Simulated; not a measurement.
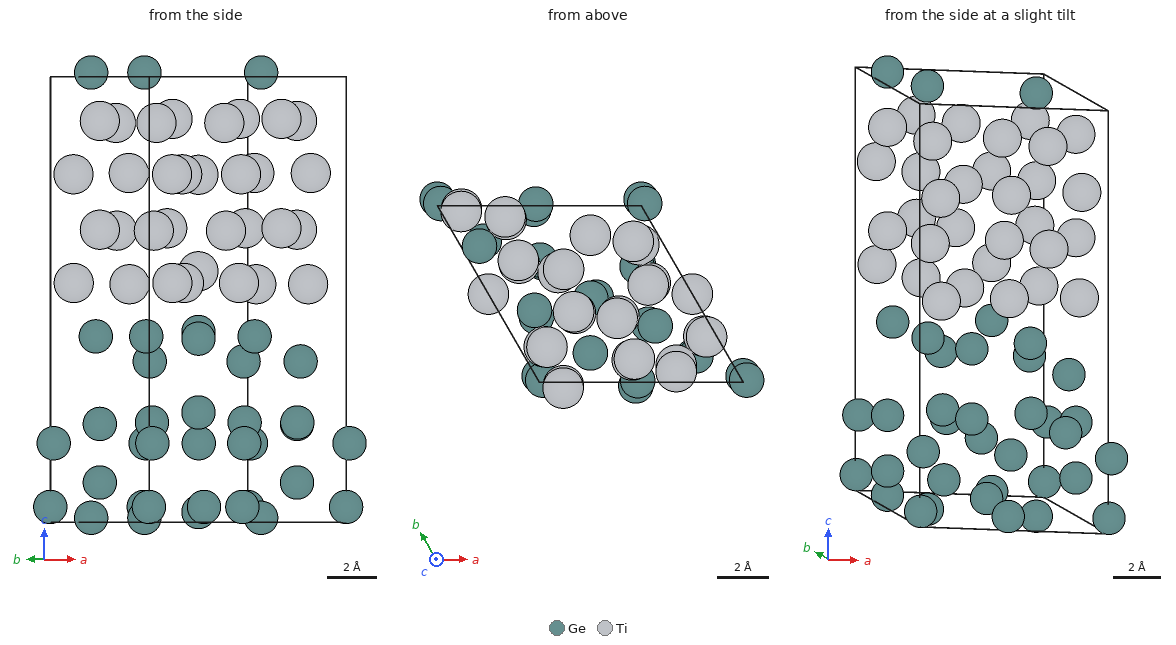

A spheres-only picture of a periodic stack of two materials, seen from the side, from above and from the side at a slight tilt; the box is the simulation cell in a reduced setting, and 1×1 cells are drawn in the plane (a layer on the cell's face shows at both ends).

What is joined to what, and on which faces?

Answer. Ge (1 1 1) (Fd-3m, 24 atoms) and Ti (0 0 1) (P6_3/mmc, 28 atoms).

Give the in-plane cell and the period of the stack.

Answer. The in-plane vectors are 8.15 and 8.15 Å long, those of Ge, to which Ti is strained; the stack repeats after 18.4 Å.

The atoms and the stacking vector were relaxed with DFT PBE, scalar-relativistic, plane waves, PAW, the in-plane cell held. The two parents, named as they started, are listed structures, not always the stable forms, and thin layers can change their stacking on relaxation.

Run time: the PBE cell relaxation behind this (52 atoms in its input) needed 30 min on 8 threads of Intel Xeon 6975P-C (Granite Rapids), with a peak memory of 16 GiB. The host was shared with other jobs. The program was a development build.
